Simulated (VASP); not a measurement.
# A VASP study of FeGe (PBE + D3 + U): structure first, properties next

Aim: relax FeGe with PBE + D3 + U, compute its properties on that cell and hold them against experiment. The steps: full relaxation (PBE + D3 + U), second relaxation and density, ELF and potential (PBE + D3 + U). The start is a cell from a database of measured crystal structures.

Calculated with VASP 6.6.1; PBE with D3, DFT+U (Fe d 6.2 eV), spin-polarised from a ferromagnetic start; plane waves and PAW (Ge_d, Fe).

**Measured values to reproduce.**

“Chiral magnetic excitations in FeGe films” (2016, arxiv:1608.03582) quotes from earlier work for FeGe, cubic B20 (bulk, quoted from earlier work, 290 K): lattice constant a (bulk cubic lattice constant) 4.701 Å [Literature value cited for bulk FeGe].

The database entry behind the starting cell differs from later determinations by our own check (about 0.2 % short), so it need not match the best structure at ambient conditions.

## 1. The starting structure

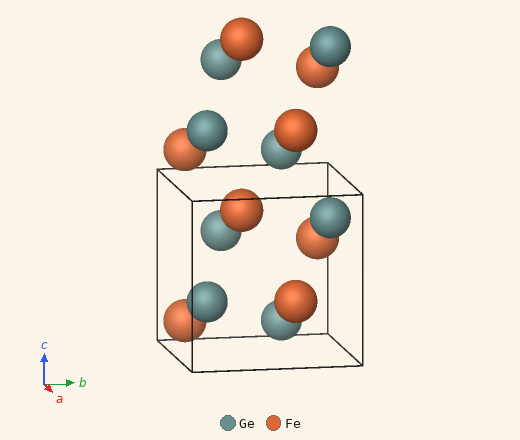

The cell as given, slightly off an axis (germanium teal, iron orange). 1×1×2 cells are drawn.

Coordinates:

```cif
data_structure
_symmetry_space_group_name_H-M 'P2_13'
_symmetry_Int_Tables_number 198
_cell_length_a 4.6890
_cell_length_b 4.6890
_cell_length_c 4.6890
_cell_angle_alpha 90.000
_cell_angle_beta 90.000
_cell_angle_gamma 90.000
_cell_volume 103.10
loop_
_atom_site_label
_atom_site_type_symbol
_atom_site_symmetry_multiplicity
_atom_site_Wyckoff_symbol
_atom_site_fract_x
_atom_site_fract_y
_atom_site_fract_z
_atom_site_occupancy
Ge1 Ge 4 a 0.15800 0.34200 0.65800 1
Fe1 Fe 4 a 0.86500 0.63500 0.36500 1
```

## 2. Full relaxation (PBE + D3 + U)

The start need not lie at this functional's minimum. ISIF = 3 frees volume, shape and positions, and EDIFFG sets the threshold on forces and stress at which the search stops. PBE, the usual starting point, adds the gradient of the density. A dispersion term adds the long-range attraction that semilocal functionals lack. D3 makes the C6 coefficients depend on coordination; zero damping switches the term off at short range. A Hubbard U penalises fractional filling of the localised shell, which semilocal functionals favour.

INCAR reads:

```
SYSTEM = FeGe
PREC = Accurate
ENCUT = 410
EDIFF = 1E-06
NELM = 100
ISMEAR = -1
SIGMA = 0.05
LREAL = .FALSE.
ALGO = Normal
GGA = PE
IVDW = 11
NBANDS = 58
ISPIN = 2
MAGMOM = 0 0 0 0 3 3 3 3
LDAU = .TRUE.
LDAUTYPE = 2
LDAUL = -1 2
LDAUU = 0 6.2
LDAUJ = 0 0
LDAUPRINT = 1
LASPH = .TRUE.
LMAXMIX = 4
LORBIT = 11
LWAVE = .FALSE.
LCHARG = .FALSE.
KPAR = 4
IBRION = 2
NSW = 60
ISIF = 3
EDIFFG = -0.01
```

POSCAR reads:

```
FeGe
1.0
    4.6890000000      0.0000000000      0.0000000000
    0.0000000000      4.6890000000      0.0000000000
    0.0000000000      0.0000000000      4.6890000000
Ge Fe
4 4
Direct
    0.1580000000      0.3420000000      0.6580000000
    0.3420000000      0.6580000000      0.1580000000
    0.6580000000      0.1580000000      0.3420000000
    0.8420000000      0.8420000000      0.8420000000
    0.8650000000      0.6350000000      0.3650000000
    0.6350000000      0.3650000000      0.8650000000
    0.3650000000      0.8650000000      0.6350000000
    0.1350000000      0.1350000000      0.1350000000
```

KPOINTS reads:

```
Automatic mesh
0
Gamma
5 5 5
0 0 0
```

The projector-augmented-wave data sets are Ge_d and Fe (PBE family, release 64).

The run is started by

```console
$ mpirun -np 4 vasp_std
```

The log of the run:

```text
[banner, memory and clock lines left out]
running    4 mpi-ranks, on    1 nodes
 distrk:  each k-point on    1 cores,    4 groups
 distr:  one band on    1 cores,    1 groups

 POSCAR found type information on POSCAR GeFe
 POSCAR found :  2 types and       8 ions
 LDA part: xc-table for (Slater+PW92), standard interpolation
 POSCAR, INCAR and KPOINTS ok, starting setup
 FFT: planning ... GRIDC
 FFT: planning ... GRID_SOFT
 FFT: planning ... GRID
 WAVECAR not read
 entering main loop
       N       E                     dE             d eps       ncg     rms          rms(c)
DAV:   1     0.915746574110E+03    0.91575E+03   -0.31400E+04  3072   0.354E+03
DAV:   2     0.158780702643E+03   -0.75697E+03   -0.71370E+03  2552   0.841E+02
DAV:   3    -0.203662122286E+02   -0.17915E+03   -0.16880E+03  2552   0.244E+02
DAV:   4    -0.342620526504E+02   -0.13896E+02   -0.13614E+02  3020   0.798E+01
DAV:   5    -0.345942904184E+02   -0.33224E+00   -0.33131E+00  2908   0.140E+01    0.298E+01
DAV:   6    -0.332036398470E+02    0.13907E+01   -0.53870E+01  2848   0.733E+01    0.255E+01
DAV:   7    -0.312055271258E+02    0.19981E+01   -0.14286E+01  2728   0.428E+01    0.123E+01
DAV:   8    -0.315686484153E+02   -0.36312E+00   -0.15239E+00  3134   0.664E+00    0.535E+00
DAV:   9    -0.318336518877E+02   -0.26500E+00   -0.62160E-01  3628   0.492E+00    0.205E+00
DAV:  10    -0.320118076657E+02   -0.17816E+00   -0.21288E-01  3114   0.317E+00    0.169E+00
DAV:  11    -0.321888694067E+02   -0.17706E+00   -0.27801E-01  3338   0.376E+00    0.113E+00
DAV:  12    -0.322936839562E+02   -0.10481E+00   -0.25183E-01  3546   0.316E+00    0.556E-01
DAV:  13    -0.323253990596E+02   -0.31715E-01   -0.87690E-02  3050   0.155E+00    0.325E-01
DAV:  14    -0.323285959974E+02   -0.31969E-02   -0.18824E-02  2634   0.101E+00    0.241E-01
DAV:  15    -0.323316815463E+02   -0.30855E-02   -0.32183E-03  3402   0.380E-01    0.205E-01
DAV:  16    -0.323336289207E+02   -0.19474E-02   -0.94227E-03  3316   0.691E-01    0.109E-01
DAV:  17    -0.323341983110E+02   -0.56939E-03   -0.18023E-03  3002   0.333E-01    0.537E-02
DAV:  18    -0.323344050656E+02   -0.20675E-03   -0.53030E-04  2974   0.192E-01    0.406E-02
DAV:  19    -0.323344982800E+02   -0.93214E-04   -0.22016E-04  2950   0.989E-02    0.238E-02
DAV:  20    -0.323345474824E+02   -0.49202E-04   -0.18790E-04  2916   0.722E-02    0.157E-02
DAV:  21    -0.323345628945E+02   -0.15412E-04   -0.78449E-05  2508   0.477E-02    0.837E-03
DAV:  22    -0.323345656093E+02   -0.27149E-05   -0.15676E-05  2272   0.211E-02    0.495E-03
DAV:  23    -0.323345661897E+02   -0.58033E-06   -0.67623E-06  2032   0.156E-02
   1 F= -.34886858E+02 E0= -.34873615E+02  d E =-.348869E+02  mag=    10.0211
 curvature:   0.00 expect dE= 0.000E+00 dE for cont linesearch  0.000E+00
 trial: gam= 0.00000 g(F)=  0.720E-01 g(S)=  0.161E+01 ort = 0.000E+00 (trialstep = 0.100E+01)
 search vector abs. value=  0.168E+01
 bond charge predicted
       N       E                     dE             d eps       ncg     rms          rms(c)
DAV:   1    -0.560356563292E+02   -0.23701E+02   -0.46210E+02  2678   0.292E+02    0.353E+01
DAV:   2    -0.401420269219E+02    0.15894E+02   -0.85450E+01  2890   0.108E+02    0.260E+01
DAV:   3    -0.354598594247E+02    0.46822E+01   -0.17957E+01  2862   0.502E+01    0.135E+01
DAV:   4    -0.339991507340E+02    0.14607E+01   -0.56670E+00  3288   0.151E+01    0.497E+00
DAV:   5    -0.336688229743E+02    0.33033E+00   -0.13155E+00  3290   0.662E+00    0.242E+00
DAV:   6    -0.336945321933E+02   -0.25709E-01   -0.19950E-01  2780   0.414E+00    0.197E+00
DAV:   7    -0.337544257818E+02   -0.59894E-01   -0.13848E-01  3548   0.204E+00    0.156E+00
DAV:   8    -0.338488603748E+02   -0.94435E-01   -0.33501E-01  3380   0.283E+00    0.838E-01
DAV:   9    -0.338824536930E+02   -0.33593E-01   -0.10209E-01  3036   0.141E+00    0.466E-01
DAV:  10    -0.338964816610E+02   -0.14028E-01   -0.30152E-02  3158   0.694E-01    0.282E-01
DAV:  11    -0.339041092953E+02   -0.76276E-02   -0.19650E-02  3278   0.507E-01    0.162E-01
DAV:  12    -0.339075005974E+02   -0.33913E-02   -0.14163E-02  3198   0.390E-01    0.950E-02
DAV:  13    -0.339080427178E+02   -0.54212E-03   -0.20717E-03  2622   0.354E-01    0.603E-02
DAV:  14    -0.339082377517E+02   -0.19503E-03   -0.39429E-04  3184   0.146E-01    0.335E-02
DAV:  15    -0.339083441230E+02   -0.10637E-03   -0.46516E-04  2968   0.781E-02    0.172E-02
DAV:  16    -0.339083656266E+02   -0.21504E-04   -0.81665E-05  2458   0.435E-02    0.856E-03
DAV:  17    -0.339083681744E+02   -0.25478E-05   -0.53654E-06  2158   0.147E-02    0.465E-03
DAV:  18    -0.339083687214E+02   -0.54697E-06   -0.16478E-06  1890   0.693E-03
   2 F= -.35974773E+02 E0= -.35955032E+02  d E =-.108792E+01  mag=    12.5473
[... from here on, the cycles between the ionic steps are left out ...]
   3 F= -.36798575E+02 E0= -.36775938E+02  d E =-.191172E+01  mag=    13.0869
   4 F= -.36090489E+02 E0= -.36067482E+02  d E =-.120363E+01  mag=    12.8795
   5 F= -.36091247E+02 E0= -.36068100E+02  d E =-.120439E+01  mag=    12.9238
   6 F= -.36484608E+02 E0= -.36461565E+02  d E =-.159775E+01  mag=    13.0118
   7 F= -.36788209E+02 E0= -.36765872E+02  d E =-.303601E+00  mag=    13.1194
   8 F= -.36798756E+02 E0= -.36776052E+02  d E =-.314148E+00  mag=    13.0697
   9 F= -.36798192E+02 E0= -.36775566E+02  d E =-.313584E+00  mag=    13.0813
  10 F= -.36798863E+02 E0= -.36776186E+02  d E =-.314255E+00  mag=    13.0743
  11 F= -.36798880E+02 E0= -.36776194E+02  d E =-.314271E+00  mag=    13.0730
  12 F= -.36799023E+02 E0= -.36776337E+02  d E =-.143642E-03  mag=    13.0732
  13 F= -.36799453E+02 E0= -.36776767E+02  d E =-.572971E-03  mag=    13.0739
  14 F= -.36800307E+02 E0= -.36777621E+02  d E =-.142702E-02  mag=    13.0752
  15 F= -.36801999E+02 E0= -.36779313E+02  d E =-.311915E-02  mag=    13.0778
  16 F= -.36805319E+02 E0= -.36782636E+02  d E =-.643942E-02  mag=    13.0822
  17 F= -.36811696E+02 E0= -.36789021E+02  d E =-.128162E-01  mag=    13.0917
  18 F= -.36823408E+02 E0= -.36800766E+02  d E =-.245288E-01  mag=    13.1101
  19 F= -.36842663E+02 E0= -.36820144E+02  d E =-.437838E-01  mag=    13.1449
  20 F= -.36864822E+02 E0= -.36842718E+02  d E =-.659427E-01  mag=    13.2028
  21 F= -.36857382E+02 E0= -.36835197E+02  d E =0.743994E-02  mag=    13.1808
  22 F= -.36866108E+02 E0= -.36844000E+02  d E =-.128587E-02  mag=    13.1997
  23 F= -.36866826E+02 E0= -.36844705E+02  d E =-.200401E-02  mag=    13.1974
  24 F= -.36867218E+02 E0= -.36845066E+02  d E =-.239595E-02  mag=    13.1898
  25 F= -.36867520E+02 E0= -.36845385E+02  d E =-.269825E-02  mag=    13.1936
  26 F= -.36867557E+02 E0= -.36845418E+02  d E =-.273439E-02  mag=    13.1928
  27 F= -.36868163E+02 E0= -.36846045E+02  d E =-.606211E-03  mag=    13.1940
  28 F= -.36869413E+02 E0= -.36847370E+02  d E =-.185676E-02  mag=    13.1976
  29 F= -.36869281E+02 E0= -.36847446E+02  d E =-.172432E-02  mag=    13.2039
  30 F= -.36869793E+02 E0= -.36847854E+02  d E =-.223624E-02  mag=    13.2009
  31 F= -.36869877E+02 E0= -.36847936E+02  d E =-.840178E-04  mag=    13.2012
  32 F= -.36870113E+02 E0= -.36848184E+02  d E =-.320464E-03  mag=    13.2023
  33 F= -.36870523E+02 E0= -.36848621E+02  d E =-.730215E-03  mag=    13.2041
  34 F= -.36871107E+02 E0= -.36849263E+02  d E =-.131416E-02  mag=    13.2078
  35 F= -.36871417E+02 E0= -.36849693E+02  d E =-.162383E-02  mag=    13.2152
  36 F= -.36871436E+02 E0= -.36849690E+02  d E =-.164346E-02  mag=    13.2135
 curvature:  -1.24 expect dE=-0.710E-03 dE for cont linesearch -0.331E-05
 ZBRENT: interpolating
 opt :   0.0389  next Energy=   -36.871439 (dE=-0.165E-02)
 bond charge predicted
       N       E                     dE             d eps       ncg     rms          rms(c)
DAV:   1    -0.343264939501E+02   -0.31231E-04   -0.20637E-03  2938   0.166E-01    0.394E-02
DAV:   2    -0.343265121151E+02   -0.18165E-04   -0.27624E-05  2512   0.322E-02    0.191E-02
DAV:   3    -0.343265157738E+02   -0.36586E-05   -0.22088E-06  1910   0.891E-03    0.483E-03
DAV:   4    -0.343265156627E+02    0.11101E-06   -0.65536E-07  1322   0.539E-03
  37 F= -.36871438E+02 E0= -.36849698E+02  d E =-.164504E-02  mag=    13.2140
 curvature:  -0.95 expect dE=-0.458E-04 dE for cont linesearch -0.211E-06
 trial: gam=-0.02175 g(F)=  0.313E-05 g(S)=  0.451E-04 ort =-0.109E-02 (trialstep = 0.853E-02)
 search vector abs. value=  0.262E-02
 reached required accuracy - stopping structural energy minimisation
```

Elapsed: 9.9 min, on 4 MPI ranks of Intel Xeon 6975P-C (Granite Rapids), shared host; peak memory 1.1 GiB; 39 min of CPU time.

Lines that name or quote the potential files are left out of all logs, and their timing lines are given in words.

[end of part 1 of 5]

[Lines on the potential files, build, host, timing and source positions are cut from VASP's logs without a mark.]

[Logs are printed without paths, hosts, clocks, repeated set-up lines and the standing remarks that a program may print on its own settings, such as how far it seeks lower states.]

[Hosts, paths, dates, database ids (printed as entryN), source tags and the programs' standing remarks are cut or masked in the printed files.]

[A measured line is paired with the nearest computed mode of its activity, which favours agreement.]

[In band tables of VASP the shares of atoms and orbitals are scaled to a sum of 1 inside the atoms' spheres.]
